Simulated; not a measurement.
# TiTeO (model structure): what the settings do to the optical spectrum, part 2 of 2

Settings are changed, step by step, from a base run on TiTeO (model structure). The structure is a model built here, which may or may not match a known phase.

DFT, PBE, plane-wave PAW, default files, scalar-relativistic, independent-particle optical response without local fields.

So far. Step 4 (Functional PBEsol): The strongest peak stays at 1.86 eV, at about the same cost. Step 6 (Spin-orbit coupling): The strongest peak stays at 1.86 eV, at 9.1 times the base run's time.

### Step 7. Functional LDA (continued)

Level of this step: DFT, LDA, plane-wave PAW, default files, scalar-relativistic, independent-particle optical response without local fields.

The absorbance of the free sheet has structure finer than the step of the table below, so its rows give means over 1 eV, whole bins alone (the curve runs from 0.3 to 20 eV). Peaks (eV: height): base run 0.8: 14.1, 1.9: 20.2, 3.0: 14.0, 3.7: 12.2, 4.8: 15.0, 6.7: 13.6, 7.6: 18.9; functional LDA 0.8: 13.7, 1.9: 20.4, 2.9: 14.1, 3.7: 12.6, 4.8: 14.8, 5.1: 12.5, 7.5: 19.5.

The runs together. Absorbance of the free sheet against photon energy; means over each step:

| photon energy (eV) | base run (%) | functional LDA (%) |
| --- | --- | --- |
| 1 | 7.23 | 7.28 |
| 2 | 10.2 | 10.1 |
| 3 | 8.23 | 8.24 |
| 4 | 6.99 | 6.85 |
| 5 | 9.81 | 10.2 |
| 6 | 6.99 | 6.90 |
| 7 | 11.7 | 11.5 |
| 8 | 14.2 | 14.1 |
| 9 | 6.86 | 7.03 |
| 10 | 5.10 | 5.14 |
| 11 | 4.71 | 4.62 |
| 12 | 4.77 | 4.81 |
| 13 | 4.04 | 4.13 |
| 14 | 3.76 | 3.84 |
| 15 | 3.41 | 3.55 |
| 16 | 2.99 | 3.00 |
| 17 | 2.64 | 2.64 |
| 18 | 2.30 | 2.22 |
| 19 | 2.31 | 2.50 |

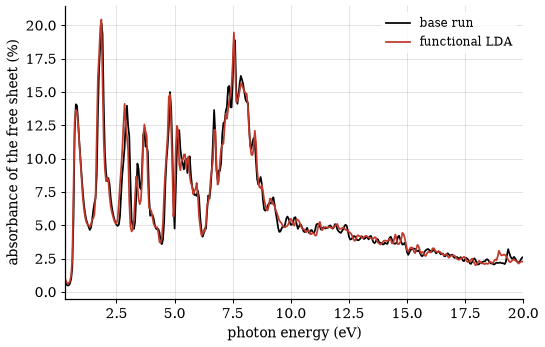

Absorbance of the free sheet, plotted against photon energy.

The strongest peak goes from 1.86 to 1.83 eV, at about the same cost.

### Step 8. Coarser mesh, 9×9×1

A change of the response mesh tests the sum over the zone.

This step: DFT, PBE, plane-wave PAW, default files, scalar-relativistic, independent-particle optical response without local fields.

Input file input.yaml:

```yaml
crystal:
  lattice:
    - [3.3288833723, -5.8e-09, 0.0]
    - [-1.6644416811, 2.8828975696, 0.0]
    - [0.0, 0.0, 29.4321353335]
  atoms:
    - { symbol: Te, position: [0.6666666667, 0.3333333333, 0.3741138732] }
    - { symbol: Ti, position: [0.0, 0.0, 0.3051702956] }
    - { symbol: O, position: [0.3333333333, 0.6666666667, 0.2832641303] }
  periodic: [true, true, false]
kpoints:
  mp_grid: { grid: [12, 12, 1] }
scf:
  occupations: { method: fermi_dirac, width: 0.05 }
hamiltonian:
  xc: pbe
  pseudopotentials: { kind: paw }
output:
  optics:
    e_range: [0, 20]
    de: 0.05
    sigma: 0.05
    drude_damping: 0.03
    nscf_kmesh: { grid: [9, 9, 1] }
    bands: { spectra_wanted_up_to: 20 }
```

Command:

```console
> dft run input.yaml --threads 4 --pin off --max-ram 8192MiB --backend cpu --events-out ev --progress --plain --runs-dir out
```

Numbers of over 12 decimals in the logs are rounded to 6 here.

The log of the run:

```text
[...]
Crystal: 3 atoms, lattice volume = 282.455 Å³
Basis set: ecut = 420 eV, 5607 PW (Γ)
Bands: 21, of which v1, the nominal top of the filled ones, is band 17 counted from 1 (16 counted from 0)
[...]
k-points: 19 of 144 (time reversal used)
[...]
SCF 1 converged in 11 iterations: F = -10049.647305 eV  dr2 = 8.28e-12
[...]
SCF converged after 11 iterations
Free energy (F): -10049.647305 eV
[...]
Fermi energy:    -3.789873 eV
[...]
(head of the table of spectra)
# intraband_term = drude
# n_periodic_directions = 2
[...]
# eps1_interband_at_0_completed(xx yy zz) = 21.808938 21.808938 2.673131
# k_sum = mesh_cells
# eps2_relative_error = 0.0019
# drude_weight_relative_error = 0.0020
# eps1_interband_at_0_relative_error = 0.0055
# f_sum_interband_n_eff(xx yy zz) = 23.322728 23.322728 23.206923
# f_sum_interband_n_eff_momentum_only(xx yy zz) = 14.733634 14.733634 14.628949
# fermi_ev = -3.789941
# fermi_mp_grid = 9 9 1
# fermi_mp_shift = 0 0 0
# occupation_method = fermi_dirac
# smearing_width_ev = 5e-2
# drude_damping_ev = 3e-2
[...]
# drude_plasma_energy_ev(xx yy zz) = 0.948240 0.948240 0.000000
# f_sum_intraband_n_eff(xx yy zz) = 0.184192 0.184192 0.000000
# f_sum_n_eff(xx yy zz) = 23.506920 23.506920 23.206923 of n_electrons = 34.000000
```

Elapsed: 50 s, on 4 threads of Intel Xeon Platinum 8259CL at 2.50GHz (Skylake/Cascade Lake), shared host; peak memory 1.2 GiB.

Read-outs, printed or worked out from the files:

```
strongest absorbance peak                           : 1.859 eV
peak absorbance                                     : 20.21 %
bands summed                                        : 115
spectra valid up to                                 : 27.85 eV
program's estimate of the k-sum error in Im epsilon : 0.19 %
electrons in the f-sum                              : 23.51
```

The absorbance of the free sheet has structure finer than the step of the table below, so its rows give means over 1 eV, whole bins alone (the curve runs from 0.3 to 20 eV). Peaks (eV: height): base run 0.8: 14.1, 1.9: 20.2, 3.0: 14.0, 3.7: 12.2, 4.8: 15.0, 6.7: 13.6, 7.6: 18.9; coarser mesh, 9×9×1 0.8: 14.1, 1.9: 20.2, 3.0: 14.0, 3.7: 12.2, 4.8: 15.0, 6.7: 13.6, 7.6: 18.9.

The runs together. Table of absorbance of the free sheet by photon energy; means over each step:

| photon energy (eV) | base run (%) | coarser mesh, 9×9×1 (%) |
| --- | --- | --- |
| 1 | 7.23 | 7.23 |
| 2 | 10.2 | 10.2 |
| 3 | 8.23 | 8.23 |
| 4 | 6.99 | 6.99 |
| 5 | 9.81 | 9.81 |
| 6 | 6.99 | 6.99 |
| 7 | 11.7 | 11.7 |
| 8 | 14.2 | 14.2 |
| 9 | 6.86 | 6.86 |
| 10 | 5.10 | 5.10 |
| 11 | 4.71 | 4.71 |
| 12 | 4.77 | 4.77 |
| 13 | 4.04 | 4.04 |
| 14 | 3.76 | 3.76 |
| 15 | 3.41 | 3.41 |
| 16 | 2.99 | 3.00 |
| 17 | 2.64 | 2.64 |
| 18 | 2.30 | 2.30 |
| 19 | 2.31 | 2.31 |

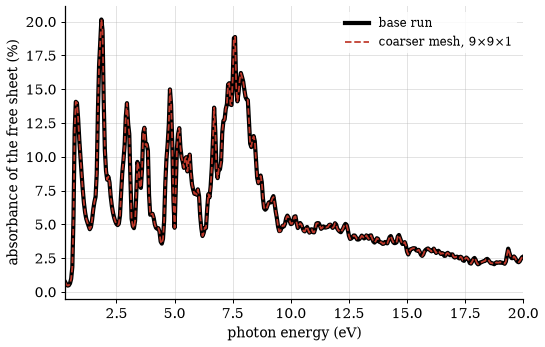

Absorbance of the free sheet, plotted against photon energy.

The strongest peak stays at 1.86 eV, in 40 % of the base run's time.

### Step 9. The ladder

Missteps, static runs and runs along another axis are left out of this table.

Times are for 4 threads of Intel Xeon Platinum 8259CL at 2.50GHz (Skylake/Cascade Lake), shared host. The series side by side:

| no. | run | strongest absorbance peak (eV) | time | memory (GiB) |
| --- | --- | --- | --- | --- |
| 1 | spectrum | 1.859 | 2.1 min | 1.9 |
| 2 | functional PBEsol | 1.857 | 2 min | 1.8 |
| 3 | spin-orbit coupling | 1.857 | 19 min | 4.8 |
| 4 | functional LDA | 1.831 | 2 min | 2.0 |
| 5 | coarser mesh, 9×9×1 | 1.859 | 50 s | 1.2 |

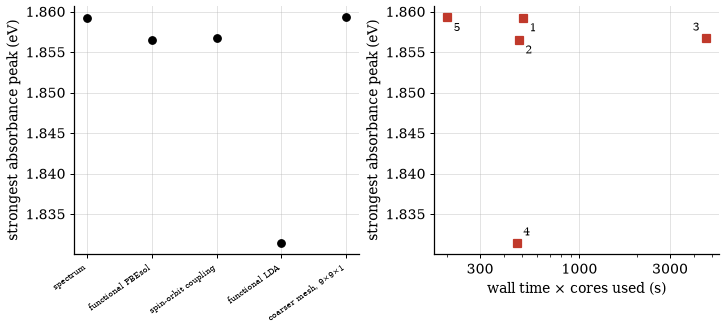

The series as plots; the last panel sets the first result against cost, with the runs numbered as in the table.

### Step 10. Summary of results

| Item | Value |
| --- | --- |
| strongest absorbance peak | 1.86 eV |
| peak absorbance | 20.2 % |

In the base run the highest peak of the absorbance, the carriers’ rise at the lowest energies apart, is 20.2 % of normally incident light, at 1.86 eV (E ∥ x, up to 20 eV). The carriers' damping of 0.03 eV is typed, not computed; it shapes the response at the lowest energies. The run has no spin polarisation; magnetic order or correlation, untested here, could change the spectrum. Spin-orbit coupling is left out of the base run although heavy atoms are present. In the base run the cell is 29.4 Å high, and the in-plane polarisability is (ε − 1) times that height over 4π; a run in another cell uses its own height. Bands touch or overlap by little at this level, so the carriers are few and their weight hangs on smearing, mesh and functional. The Fermi-Dirac width of 0.05 eV acts as an electron temperature of 580 K in the carriers' term.

[Logs are printed without paths, hosts, clocks, repeated set-up lines and the standing remarks that a program may print on its own settings, such as how far it seeks lower states.]

[Hosts, paths, dates, database ids (printed as entryN), source tags and the programs' standing remarks are cut or masked in the printed files.]
